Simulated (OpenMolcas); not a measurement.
# Multiconfigurational calculation for Ni²⁺

System: Ni²⁺, among 6 point charges of −1.5 e at 1.94 Å, octahedron (Oh), whose field is part of the energies.
Method: state-averaged CASSCF, active space 8 electrons in the shell 3d, basis ANO-RCC-VDZP, DKH2 scalar Hamiltonian, spin-orbit coupling by RASSI with atomic mean-field integrals (OpenMolcas).

### Input file
```
&GATEWAY
Coord
1

Ni 0.0 0.0 0.0
Basis=ANO-RCC-VDZP
Group=XYZ
NoMove
AngMom=0.0 0.0 0.0
AMFI
XField
3 Angstrom 0
1.940000 0.000000 0.000000 -1.500000
0.000000 1.940000 0.000000 -1.500000
0.000000 0.000000 1.940000 -1.500000
&SEWARD
&RASSCF
FileOrb=start.orb
Symmetry=1
Spin=3
nActEl=8 0 0
Inactive=3 6
Ras2=5 0
CIRoot=10 10 1
SDav=10
CIMx=300
Iter=120 100
PrWF=0.3
OrbListing=Nothing
MaxOrb=0
>>> COPY $Project.JobIph JOB001
&RASSCF
FileOrb=start.orb
Symmetry=1
Spin=1
nActEl=8 0 0
Inactive=3 6
Ras2=5 0
CIRoot=15 15 1
SDav=15
CIMx=300
Iter=120 100
PrWF=0.3
OrbListing=Nothing
MaxOrb=0
>>> COPY $Project.JobIph JOB002
&RASSI
NrOfJobIphs=2 10 15
1 2 3 4 5 6 7 8 9 10
1 2 3 4 5 6 7 8 9 10 11 12 13 14 15
IphNames
JOB001
JOB002
EJob
SpinOrbit
DIPRint=1.0
SOCoupling=1000.0
Subsets=2
Property=9
'ANGMOM' 1 'ANGMOM' 2 'ANGMOM' 3 'MLTPL  1' 1 'MLTPL  1' 2 'MLTPL  1' 3
'AMFI' 1 'AMFI' 2 'AMFI' 3
SOProperty=3
'ANGMOM' 1 'ANGMOM' 2 'ANGMOM' 3
```

The file start.orb holds starting orbitals from an earlier step. A driver script formed the levels outside the program, from RASSI's spin-orbit matrix and the active-space energies, averaged over the components of each term or state.

Hardware: 1 CPU thread, shared host.

### Log (extracts)
```
--- SEWARD ---
Basis set label: NI.ANO-RCC...5S4P2D1F.

      Electronic valence basis set:
      ------------------
      Associated Effective Charge  28.000000 au
      Associated Actual Charge     28.000000 au
      Nuclear Model: Point charge

      Shell  nPrim  nBasis  Cartesian Spherical Contaminant
         s      21       5        X
         p      15       4        X
         d      10       2                 X
         f       6       1                 X
                  Relativistic Douglas-Kroll-Hess integrals:
                    - DKH order of Hamiltonian: 2
                    - DKH order of Properties : 0
                  Atomic mean-field integrals
--- RASSCF ---
Wave function specifications:
      -----------------------------

      Number of closed shell electrons          18
      Number of electrons in active shells       8
      Max number of holes in RAS1 space          0
      Max nr of electrons in RAS3 space          0
      Number of inactive orbitals                9
      Number of active orbitals                  5
      Number of secondary orbitals              20
      Spin quantum number                      1.0
      State symmetry                             1
Orbital specifications:
      -----------------------

      Symmetry species                           1   2
                                                ag  au
      Frozen orbitals                            0   0
      Inactive orbitals                          3   6
      Active orbitals                            5   0
      RAS1 orbitals                              0   0
      RAS2 orbitals                              5   0
      RAS3 orbitals                              0   0
      Secondary orbitals                         7  13
      Deleted orbitals                           0   0
      Number of basis functions                 15  19
      Number of CSFs                            10
      Number of root(s) required                10
      Iter CI   SX   CI       RASSCF       Energy    max ROT     max BLB   max BLB  Level Ln srch  Step   QN
          iter iter root      energy       change     param      element    value   shift minimum  type update
 Nr of preliminary CI iterations:   1
      Total energies have been shifted. Add                -1000.00 au
        1   1    6    0  -522.99552694    0.00E+00  -8.73E-02    6  13 1  3.37E-01*  0.16   0.00    SX    NO
        2   1    6    0  -523.02844495   -3.29E-02*  5.43E-02    5  11 2  2.64E-01*  0.46   0.00    SX    NO
        3   1    6    0  -523.05216466   -2.37E-02* -3.95E-02    4  10 2 -1.67E-01*  0.22   0.00    SX    NO
        4   1    6    0  -523.05902049   -6.86E-03*  3.11E-02    5  11 2  1.33E-01*  0.39   0.00    SX    NO
        5   1    5    0  -523.06508270   -6.06E-03* -1.24E-02    5  11 2 -1.01E-01*  0.26   0.58    LS   YES
        6   1    5    0  -523.07224622   -7.16E-03* -9.91E-04    4  10 2 -7.26E-03*  0.31   1.06    QN   YES
        7   1    4    0  -523.07227363   -2.74E-05* -1.80E-04    8  15 1  6.44E-04*  0.31   1.06    QN   YES
        8   1    4    0  -523.07227418   -5.58E-07* -7.05E-05    7  14 1 -2.07E-04*  0.31   1.37    QN   YES
        9   1    4    0  -523.07227425   -6.39E-08* -2.89E-06    6  12 2  3.52E-05   0.31   1.04    QN   YES
       10   1    3    0  -523.07227425   -4.62E-10  -4.67E-07    6  12 2  5.63E-06   0.31   1.15    QN   YES
      Convergence after 10 iterations
       11   1    3    0  -523.07227425   -1.32E-11  -4.67E-07    7  14 1  3.28E-07   0.31   1.15    QN   YES
      Natural orbitals and occupation numbers for root  1
      sym 1:   2.000000   2.000000   1.000000   2.000000   1.000000
      Natural orbitals and occupation numbers for root  2
      sym 1:   1.246633   2.000000   1.246633   1.753367   1.753367
      Natural orbitals and occupation numbers for root  3
      sym 1:   2.000000   1.866339   1.866339   1.133661   1.133661
::    RASSCF root number  1 Total energy:  -1523.11979422
::    RASSCF root number  2 Total energy:  -1523.10230676
::    RASSCF root number  3 Total energy:  -1523.10230676
::    RASSCF root number  4 Total energy:  -1523.10230676
::    RASSCF root number  5 Total energy:  -1523.08864785
::    RASSCF root number  6 Total energy:  -1523.08864785
::    RASSCF root number  7 Total energy:  -1523.08864785
::    RASSCF root number  8 Total energy:  -1523.01002813
::    RASSCF root number  9 Total energy:  -1523.01002813
::    RASSCF root number 10 Total energy:  -1523.01002813
--- RASSCF ---
Wave function specifications:
      -----------------------------

      Number of closed shell electrons          18
      Number of electrons in active shells       8
      Max number of holes in RAS1 space          0
      Max nr of electrons in RAS3 space          0
      Number of inactive orbitals                9
      Number of active orbitals                  5
      Number of secondary orbitals              20
      Spin quantum number                      0.0
      State symmetry                             1
Orbital specifications:
      -----------------------

      Symmetry species                           1   2
                                                ag  au
      Frozen orbitals                            0   0
      Inactive orbitals                          3   6
      Active orbitals                            5   0
      RAS1 orbitals                              0   0
      RAS2 orbitals                              5   0
      RAS3 orbitals                              0   0
      Secondary orbitals                         7  13
      Deleted orbitals                           0   0
      Number of basis functions                 15  19
      Number of CSFs                            15
      Number of root(s) required                15
      Iter CI   SX   CI       RASSCF       Energy    max ROT     max BLB   max BLB  Level Ln srch  Step   QN
          iter iter root      energy       change     param      element    value   shift minimum  type update
 Nr of preliminary CI iterations:   1
      Total energies have been shifted. Add                -1000.00 au
        1   1    3    0  -522.98762251    0.00E+00  -3.09E-03    4  11 1 -1.13E-02*  0.31   0.00    SX    NO
        2   1    5    0  -522.98770403   -8.15E-05*  1.80E-03    6  10 2 -1.02E-02*  0.30   0.00    SX    NO
        3   1    5    0  -522.98772419   -2.02E-05* -1.57E-03    6  10 2  6.07E-03*  0.31   0.00    SX    NO
        4   1    5    0  -522.98773578   -1.16E-05* -1.23E-03    6  10 2 -5.28E-03*  0.30   0.00    SX    NO
        5   1    5    0  -522.98774293   -7.16E-06*  5.43E-04    6  10 2  4.12E-03*  0.31   0.56    LS   YES
        6   1    3    0  -522.98775558   -1.26E-05*  6.13E-06    6  10 2 -4.54E-05   0.31   1.00    QN   YES
        7   1    3    0  -522.98775558   -2.52E-09   1.94E-06    6  10 2 -1.21E-05   0.31   1.29    QN   YES
      Convergence after  7 iterations
        8   1    3    0  -522.98775558   -1.46E-10   1.94E-06    4  11 1  6.30E-07   0.31   1.29    QN   YES
      Natural orbitals and occupation numbers for root  1
      sym 1:   1.161551   1.962806   1.927552   1.786539   1.161551
      Natural orbitals and occupation numbers for root  2
      sym 1:   1.161551   1.821792   1.857046   1.998059   1.161551
      Natural orbitals and occupation numbers for root  3
      sym 1:   1.964189   1.486483   1.536427   1.350437   1.662464
::    RASSCF root number  1 Total energy:  -1523.03643957
::    RASSCF root number  2 Total energy:  -1523.03643957
::    RASSCF root number  3 Total energy:  -1523.02392689
::    RASSCF root number  4 Total energy:  -1523.02392689
::    RASSCF root number  5 Total energy:  -1523.02392689
::    RASSCF root number  6 Total energy:  -1522.99227115
::    RASSCF root number  7 Total energy:  -1522.98837926
::    RASSCF root number  8 Total energy:  -1522.98837926
::    RASSCF root number  9 Total energy:  -1522.98837926
::    RASSCF root number 10 Total energy:  -1522.98113167
::    RASSCF root number 11 Total energy:  -1522.98113167
::    RASSCF root number 12 Total energy:  -1522.97803153
::    RASSCF root number 13 Total energy:  -1522.97803153
::    RASSCF root number 14 Total energy:  -1522.97803153
::    RASSCF root number 15 Total energy:  -1522.81790698
--- RASSI ---
SPIN-FREE ENERGIES:
  (Shifted by EMIN (a.u.) =      -1523.1197942190)

 SF State       Relative EMIN(au)   Rel lowest level(eV)    D:o, cm**(-1)      L_eff

     1             0.0000000000        0.0000000000              0.0000         3.0
     2             0.0174874542        0.4758578699           3838.0526         3.0
     3             0.0174874542        0.4758578699           3838.0526         3.0
     4             0.0174874542        0.4758578699           3838.0526         3.0
     5             0.0311463640        0.8475357420           6835.8368         3.0
     6             0.0311463640        0.8475357420           6835.8368         3.0
     7             0.0311463640        0.8475357420           6835.8368         3.0
    11             0.0833546447        2.2681954314          18294.2299         2.2
    12             0.0833546447        2.2681954314          18294.2299         2.2
    13             0.0958673313        2.6086829794          21040.4472         2.1
    14             0.0958673313        2.6086829794          21040.4472         2.1
    15             0.0958673313        2.6086829794          21040.4472         2.1
    10             0.1097660851        2.9868873374          24090.8711         1.0
     8             0.1097660851        2.9868873374          24090.8711         1.0
     9             0.1097660851        2.9868873374          24090.8711         1.0
    16             0.1275230729        3.4700795930          27988.0794         4.0
    17             0.1314149552        3.5759831057          28842.2489         4.0
    18             0.1314149552        3.5759831057          28842.2489         4.0
    19             0.1314149552        3.5759831057          28842.2489         4.0
    20             0.1386625477        3.7732001433          30432.9115         3.9
    21             0.1386625477        3.7732001433          30432.9115         3.9
    22             0.1417626848        3.8575591716          31113.3130         4.0
    23             0.1417626848        3.8575591716          31113.3130         4.0
    24             0.1417626848        3.8575591716          31113.3130         4.0
    25             0.3018872348        8.2147701477          66256.5896         0.1
     Dipole printing threshold changed to   1.00000000E+00
Eigenvalues of complex Hamiltonian:
   -----------------------------------
  (Shifted by EMIN (a.u.) =      -1523.1197942190)

 SO State       Relative EMIN(au)   Rel lowest level(eV)    D:o, cm**(-1)     J-value

     1            -0.0011183367        0.0000000000              0.0000         2.8
     2            -0.0011183367        0.0000000000              0.0000         3.0
     3            -0.0011183367        0.0000000000              0.0000         2.8
     4             0.0150866270        0.4409595267           3556.5784         3.1
     5             0.0150866270        0.4409595267           3556.5784         2.9
     6             0.0159576710        0.4646618418           3747.7505         2.7
     7             0.0159576710        0.4646618418           3747.7505         3.2
     8             0.0159576710        0.4646618418           3747.7505         2.8
     9             0.0185408216        0.5349529515           4314.6865         2.4
    10             0.0185408216        0.5349529515           4314.6865         2.4
    11             0.0185408216        0.5349529515           4314.6865         2.4
    12             0.0190230880        0.5480760867           4420.5318         2.4
    13             0.0264267214        0.7495392163           6045.4415         3.2
    14             0.0295097780        0.8334334595           6722.0942         2.8
    15             0.0295097780        0.8334334595           6722.0942         2.8
    16             0.0295097780        0.8334334595           6722.0942         2.5
    17             0.0339191212        0.9534178016           7689.8332         2.1
    18             0.0339191212        0.9534178016           7689.8332         2.1
    19             0.0339191212        0.9534178016           7689.8332         1.9
    20             0.0345007296        0.9692441701           7817.4814         2.1
    21             0.0345007296        0.9692441701           7817.4814         1.5
    22             0.0831906853        2.2941653634          18503.6915         1.4
    23             0.0831906853        2.2941653634          18503.6915         2.1
    24             0.0945597977        2.6035346718          20998.9233         1.4
    25             0.0945597977        2.6035346718          20998.9233         1.8
    26             0.0945597977        2.6035346718          20998.9233         1.6
    27             0.1088335828        2.9919441510          24131.6570         2.0
    28             0.1088335828        2.9919441510          24131.6570         1.0
    29             0.1098043407        3.0183598184          24344.7137         1.8
    30             0.1098043407        3.0183598184          24344.7137         1.1
    31             0.1098043407        3.0183598184          24344.7137         1.8
    32             0.1113068938        3.0592463722          24674.4860         0.7
    33             0.1113068938        3.0592463722          24674.4860         1.0
    34             0.1113068938        3.0592463722          24674.4860         0.7
    35             0.1125366431        3.0927095543          24944.3848         0.1
    36             0.1276289996        3.5033934965          28256.7742         3.2
    37             0.1315048819        3.6088616268          29107.4320         3.3
    38             0.1315048819        3.6088616268          29107.4320         3.7
    39             0.1315048819        3.6088616268          29107.4320         2.5
    40             0.1388054709        3.8075207749          30709.7261         3.4
    41             0.1388054709        3.8075207749          30709.7261         2.7
Weights of the five most important spin-orbit-free states for each spin-orbit state.

 SO State  Total energy (au)           Spin-free states, spin, and weights
 -------------------------------------------------------------------------------------------------------
    1        -0.001118       1 1.0  0.9477    3 1.0  0.0249    2 1.0  0.0145    4 1.0  0.0118   13 0.0  0.0002
    2        -0.001118       1 1.0  0.9477    3 1.0  0.0230    4 1.0  0.0165    2 1.0  0.0116   15 0.0  0.0003
    3        -0.001118       1 1.0  0.9477    2 1.0  0.0251    4 1.0  0.0229    3 1.0  0.0032   14 0.0  0.0003
    4         0.015087       2 1.0  0.4186    4 1.0  0.4117    3 1.0  0.0951    6 1.0  0.0410    7 1.0  0.0168
    5         0.015087       3 1.0  0.5218    4 1.0  0.2052    2 1.0  0.1984    5 1.0  0.0335    7 1.0  0.0318
    6         0.015958       3 1.0  0.4474    4 1.0  0.3781    2 1.0  0.1201    6 1.0  0.0267    7 1.0  0.0160
    7         0.015958       2 1.0  0.5178    4 1.0  0.4105    7 1.0  0.0268    5 1.0  0.0264    3 1.0  0.0174
    8         0.015958       3 1.0  0.4809    2 1.0  0.3078    4 1.0  0.1570    6 1.0  0.0265    5 1.0  0.0163
    9         0.018541       4 1.0  0.4510    3 1.0  0.3373    2 1.0  0.1236    1 1.0  0.0509    6 1.0  0.0147
   10         0.018541       4 1.0  0.4306    2 1.0  0.3496    3 1.0  0.1317    1 1.0  0.0509    5 1.0  0.0160
   11         0.018541       3 1.0  0.4429    2 1.0  0.4387    1 1.0  0.0509    4 1.0  0.0303    6 1.0  0.0153
   12         0.019023       3 1.0  0.3333    2 1.0  0.3333    4 1.0  0.3333    1 1.0  0.0000    5 1.0  0.0000
```

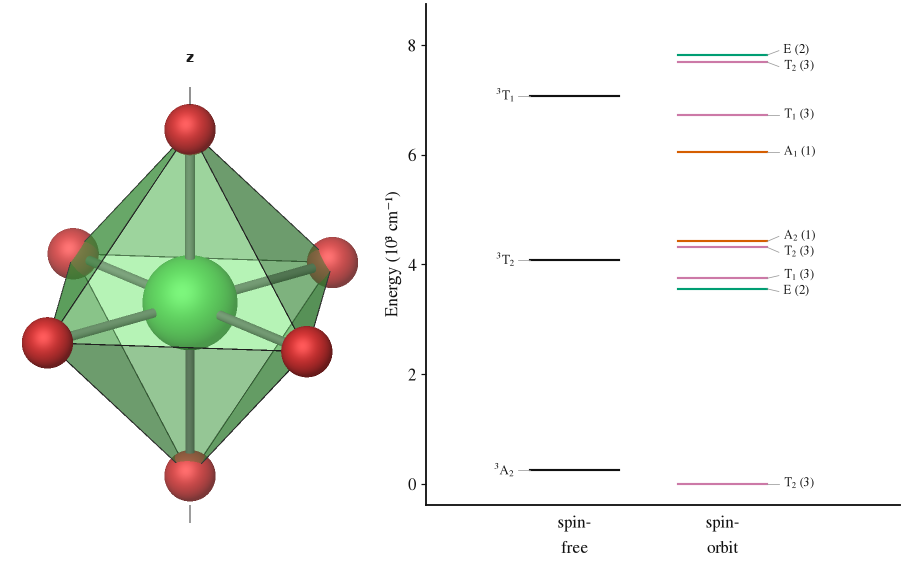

*Ni²⁺ (3d⁸) among 6 point charges of −1.5 e at 1.94 Å, arranged as: octahedron (Oh), with its levels. Labels give the representation in O, Td, D4 or D3 as the site allows (double group for half-integer spin) where it could be assigned and, in brackets, the degeneracy; spin-free states, where drawn, share the zero of the spin-orbit levels.*

The ground level is T₂, 3-fold degenerate, 100 % from states of spin multiplicity 3. The next level lies at 3,560 cm⁻¹ (E). The lowest spin-free state is ³A₂, from the free-ion F term; of the same spin there follow at 3,840 cm⁻¹ (³T₂) and 6,840 cm⁻¹ (³T₁) above it.

### Key numbers

```
                                 quantity                value
                                  outcome            converged
      energy of the lowest spin-free term  −1523.11979 hartree
    energy of the lowest spin-orbit level  −1523.12091 hartree
largest spread among components of a term             0.0 cm⁻¹
                                wall time                4.8 s
```

### Notes

Without dynamic correlation the splittings between terms come out too large, often by 20 to 50 %. Caveats: point charges lack covalency, field too small at true ligand charges.
